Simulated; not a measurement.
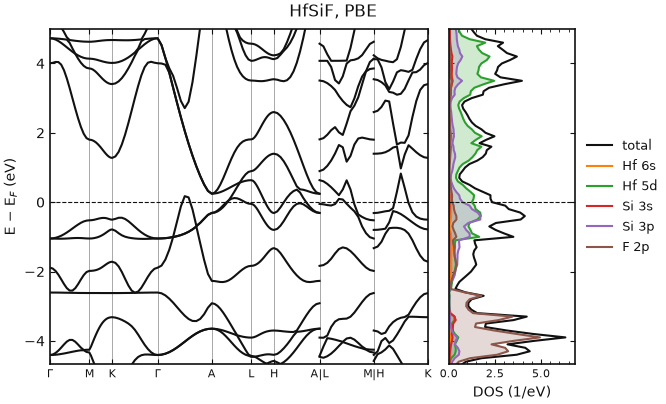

Band structure and density of states. Energies are counted from the Fermi level. The partial curves are projected on Löwdin-orthogonalised atomic shells.

Calculation on HfSiF, space group P-6m2, 3 atoms in the cell; a = 4.59 Å, b = 4.59 Å, c = 2.89 Å, α = 90.00°, β = 90.00°, γ = 120.00°.

Method: DFT PBE, scalar-relativistic, plane waves, PAW, no spin polarisation, 12×12×16 k mesh, 420 eV cutoff, Gaussian smearing of 0.1 eV.

Question: Does this material conduct, going by its bands?

Answer: A metal: 2 bands cross the Fermi level along this path.

Question: Which levels at M lie nearest to the Fermi level?

Answer: At M the nearest levels lie 0.52 eV below and 1.80 eV above the Fermi level.

Question: On which lines of the path do bands cross the Fermi level?

Answer: Bands cross the Fermi level on Γ–A, A–L, L–H, H–A, L–M and H–K, and not on Γ–M, M–K and K–Γ.

Question: What is the density of states at the Fermi level?

Answer: The density of states at the Fermi level isn't well fixed here: it changes fast, and within 0.3 eV it runs from 1.8 to 3.9 per eV and cell.

Question: Which states dominate at the Fermi level?

Answer: By projected weight, the states within 0.3 eV of the Fermi level are Hf 5d (50 %) and Si 3p (35 %).

The structure is an invented one, so it need not be a known or stable phase. The electron count is odd and the run has no spin polarisation, so a magnetic state may lie lower. Spin-orbit coupling is left out, which matters for Hf.

Run time: the PBE single point behind this (3 atoms in its input) took 69 s (wall time) on one thread of Intel Xeon at 2.7 GHz, with a peak memory of 0.56 GiB. The command was `dft run input.yaml --threads 1 --pin off --max-ram 2560MiB --backend cpu --events-out ev --progress --plain --runs-dir out`. The host was shared, so the time is rough. The program was a development build.
